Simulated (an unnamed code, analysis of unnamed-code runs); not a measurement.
# How often does Li try the jump in Li2CdCl4 (Imma)?, part 2 of 2

Aim: the prefactor of a hop in Li2CdCl4 (Imma) (V_Li hop (4.4 Å), charge −1) from the modes of the moving atom at the start and at the top of a path found beforehand. Model: a cell of 56 host atoms with 1 Li taken out.

unnamed code; plane-wave PAW DFT, PBEsol; finite-difference force constants of the moving atom alone.

So far. Step 2 (Vibrations of the moving atom at the start point): The three modes are 252, 297 and 355 cm⁻¹: all real, a minimum for this atom with the others held.

### Step 3. Vibrations of the moving atom at the top of the path

The same at the top, where the mode along the path should be imaginary.

qm1.top.modes/input.yaml

```yaml
crystal:
  lattice:
    - [0.0, 7.62069338, 10.46883164]
    - [7.38023042, 0.0, 10.46883164]
    - [7.38023042, 7.62069338, 0.0]
  atoms:
    - { symbol: Li, position: [0.19248375, 0.44776427, 0.05687978] }
    - { symbol: Li, position: [0.44008223, 0.70676246, 0.3059851] }
[... 1 atom line left out ...]
    - { symbol: Li, position: [0.94030614, 0.192672, 0.822475] }
[... 3 atom lines left out ...]
    - { symbol: Li, position: [0.11996185, 0.12677537, 0.11976617] }
[... 4 atom lines left out ...]
    - { symbol: Li, position: [0.10909153, 0.21216658, 0.48766152] }
[... 2 atom lines left out ...]
    - { symbol: Cd, position: [-0.00392471, 0.00116909, 0.49642703] }
[... 3 atom lines left out ...]
    - { symbol: Cd, position: [-0.00497297, 0.51467788, 0.5007753] }
[... 10 atom lines left out ...]
    - { symbol: Cl, position: [1.00145696, 0.50077187, 0.25876562] }
[... 3 atom lines left out ...]
    - { symbol: Cl, position: [0.89195854, 0.36962295, 0.62047552] }
    - { symbol: Cl, position: [0.25014714, 0.24707932, -0.00198098] }
[... 2 atom lines left out ...]
    - { symbol: Cl, position: [0.99917297, 0.9995669, 0.74719485] }
[... 1 atom line left out ...]
    - { symbol: Cl, position: [0.24991113, 0.26045323, 0.49747703] }
[... 9 atom lines left out ...]
    - { symbol: Cl, position: [0.75217482, 0.24430153, 0.49897772] }
    - { symbol: Cl, position: [0.13869561, 0.09639174, 0.35272811] }
[... 2 atom lines left out ...]
    - { symbol: Cl, position: [0.86452, 0.87643973, 0.11814988] }
  symmetry: { detect: false }
total_charge: -1
basis:
  ecutwfc: 420
  xc_grid: 2
hamiltonian:
  xc: pbesol
kpoints:
  mp_grid: { grid: [1, 1, 1], shift: [0.25, 0.25, 0.25] }
scf:
  occupations: { method: fixed }
  max_iter: 100
phonons:
  supercell: [1, 1, 1]
  displaced_sites: [12]
  amplitude: 0.02
```

Command:

```
dft run input.yaml --threads 4 --pin off --max-ram 14131MiB --backend cpu --events-out ev --progress --plain --runs-dir out
```

Numbers of over 12 decimals in the logs are rounded to 6 here.

The program printed:

```text
[...]
Crystal: 55 atoms, lattice volume = 1177.586 Å³
Basis set: ecut = 420 eV, 23051 PW (Γ), exchange–correlation on 180×180×144 points (8 copies of the dense FFT grid, shifted against one another)
Bands: 270, of which v1, the nominal top of the filled ones, is band 215 counted from 1 (214 counted from 0)
Symmetry: 1 space group operations
k-points: 1
[...]
SCF iter   1: F=—  HF=-102540.433218 eV  |F-HF|=—  |Δ(HF+E_count)|=         —  Δρ=9.42e-3  dr2=1.12e0  ethr=1.77e-3  ⟨swp⟩=5.0  Hψ=854  notcnv=0  defer=52
[...]
SCF iter  10: F=-102540.045202 eV  HF=-102540.045202 eV  |F-HF|=5.24e-10  |Δ(HF+E_count)|=   8.21e-9  Δρ=1.65e-7  dr2=4.26e-10  ethr=1.00e-12  ⟨swp⟩=17.0  Hψ=1989  notcnv=0
SCF 1 converged in 10 iterations: F = -102540.045202 eV  dr2 = 4.26e-10
[...]
SCF iter   8: F=-102540.044008 eV  HF=-102540.044008 eV  |F-HF|=4.37e-11  |Δ(HF+E_count)|=  3.93e-10  Δρ=3.97e-8  dr2=2.58e-11  ethr=1.00e-12  ⟨swp⟩=4.0  Hψ=778  notcnv=0
SCF 2 converged in 8 iterations: F = -102540.044008 eV  dr2 = 2.58e-11
[...]
SCF iter   5: F=-102540.044506 eV  HF=-102540.044506 eV  |F-HF|=1.46e-11  |Δ(HF+E_count)|=  4.37e-10  Δρ=8.44e-8  dr2=6.42e-11  ethr=1.00e-12  ⟨swp⟩=4.0  Hψ=836  notcnv=0
SCF 3 converged in 5 iterations: F = -102540.044506 eV  dr2 = 6.42e-11
[...]
SCF iter   8: F=-102540.045025 eV  HF=-102540.045025 eV  |F-HF|=1.46e-11  |Δ(HF+E_count)|=  4.66e-10  Δρ=3.52e-8  dr2=1.89e-11  ethr=1.00e-12  ⟨swp⟩=4.0  Hψ=793  notcnv=0
SCF 4 converged in 8 iterations: F = -102540.045025 eV  dr2 = 1.89e-11
[...]
SCF iter   5: F=-102540.045039 eV  HF=-102540.045039 eV  |F-HF|=1.46e-11  |Δ(HF+E_count)|=   1.19e-9  Δρ=7.81e-8  dr2=8.50e-11  ethr=1.00e-12  ⟨swp⟩=4.0  Hψ=834  notcnv=0
SCF 5 converged in 5 iterations: F = -102540.045039 eV  dr2 = 8.50e-11
[...]
SCF iter   8: F=-102540.044692 eV  HF=-102540.044692 eV  |F-HF|=0.00e0  |Δ(HF+E_count)|=  4.95e-10  Δρ=4.00e-8  dr2=2.34e-11  ethr=1.00e-12  ⟨swp⟩=4.0  Hψ=835  notcnv=0
SCF 6 converged in 8 iterations: F = -102540.044692 eV  dr2 = 2.34e-11
[...]
SCF iter   5: F=-102540.044705 eV  HF=-102540.044705 eV  |F-HF|=5.82e-11  |Δ(HF+E_count)|=  8.29e-10  Δρ=6.89e-8  dr2=5.75e-11  ethr=1.00e-12  ⟨swp⟩=4.0  Hψ=791  notcnv=0
SCF 7 converged in 5 iterations: F = -102540.044705 eV  dr2 = 5.75e-11
SCF converged after 10 iterations
Free energy (F): -102540.045202 eV
[...]
Internal energy: -102540.045202 eV  (E = F + TS)
E sigma→0 (E₀):  -102540.045202 eV
Fermi energy:    2.526178 eV
[...]
--- Forces (eV/Å), atoms counted from 1 ---
  atom   1  Li     0.00002190     0.00017717     0.00169719
  atom   2  Li     0.00137699     0.00097835     0.00067785
  [... 5 atoms left out ...]
  atom   8  Li    -0.00019252    -0.00298754     0.00045128
  [... 4 atoms left out ...]
  atom  13  Li    -0.01249270    -0.00025330     0.00013528
  [... 2 atoms left out ...]
  atom  16  Cd    -0.00672934    -0.00409454     0.00484321
  [... 3 atoms left out ...]
  atom  20  Cd    -0.00456726     0.00234930     0.01041270
  [... 10 atoms left out ...]
  atom  31  Cl    -0.00060748    -0.00054860    -0.00693365
  [... 3 atoms left out ...]
  atom  35  Cl     0.01342514    -0.00360995    -0.00630189
  [... 3 atoms left out ...]
  atom  39  Cl     0.00102880     0.00087290     0.00138482
  [... 1 atom left out ...]
  atom  41  Cl     0.00358734    -0.00321692    -0.00008625
  [... 9 atoms left out ...]
  atom  51  Cl     0.00003032     0.00149191     0.00370207
  atom  52  Cl     0.00159052     0.00392904    -0.00252189
  [... 3 atoms left out ...]
  max |Σ_I F_I| component: 7.59e-6 eV/Å
--- Band table (eV) ---
[...]
transpose residual: 5.2e-4 eV/Å²
[...]
frequencies among the named sites at Γ of the cell (cm⁻¹): -45.61 308.92 472.93
  unstable modes among the named sites: 1
  frequencies as built, with no sum rule (cm⁻¹): -45.62 308.91 472.92
  zero-point energy: 0.048468 eV/cell   skipped modes (ω ≤ 0): 1, of them read as no rigid motion or as one in doubt: 1 (1.000e0 modes/cell left out, lowest -45.61 cm⁻¹)
[...]
```

Run time: 80 s. Hardware: 4 threads of Arm Neoverse V2, shared host; peak memory 2 GiB; 5.1 min of CPU time.

Read from the output:

- free energy: -102540.0452 eV
- frequencies of moving atom: -45.61, 308.9, 472.9 cm⁻¹ (negative: imaginary)

The three modes are 46i, 309 and 473 cm⁻¹: one imaginary, a saddle of first order for this atom with the others held.

### Step 4. Attempt frequency and hop rate

Analysis of the runs above: harmonic transition-state theory from the moving atom's modes alone (Vineyard), PBEsol.

It gives:

```yaml
attempt_frequency: 5.456 THz
```

The hop rate by temperature:

```
temperature (K)  hop rate (1/s)
            200           30654
            300           1.7e7
            400           4.1e8
            600           9.7e9
            800          4.7e10
           1000          1.2e11
```

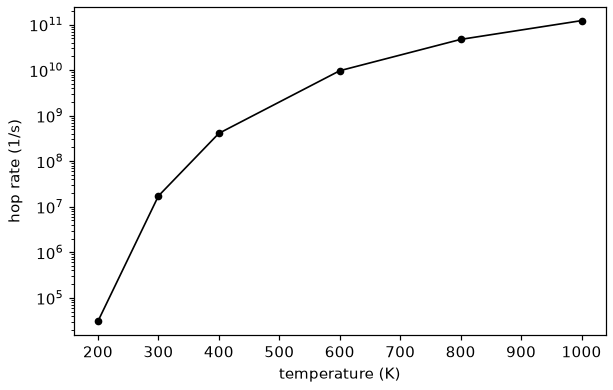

Hop rate, plotted against temperature.

### Step 5. What came out

| Property | Result |
| --- | --- |
| attempt frequency (attempt frequency and hop rate) | 5.46 THz |

The attempt frequency, the product of the three frequencies at the start over that of the two real ones at the top (Vineyard), is 5.5 THz. With the barrier of 0.33 eV it gives 9.7e+09 hops a second at 600 K along this one path; equivalent neighbouring sites multiply that. The host's atoms were held, though they move along the path too, so the prefactor is rough. Keep in mind: one k-point off the zone centre stands for the whole zone; spin–orbit coupling, which can matter with heavy atoms, is left out.

[Logs are printed without paths, hosts, clocks, repeated set-up lines and the standing remarks that a program may print on its own settings, such as how far it seeks lower states.]

[Hosts, paths, dates, database ids (printed as entryN), source tags and the programs' standing remarks are cut or masked in the printed files.]
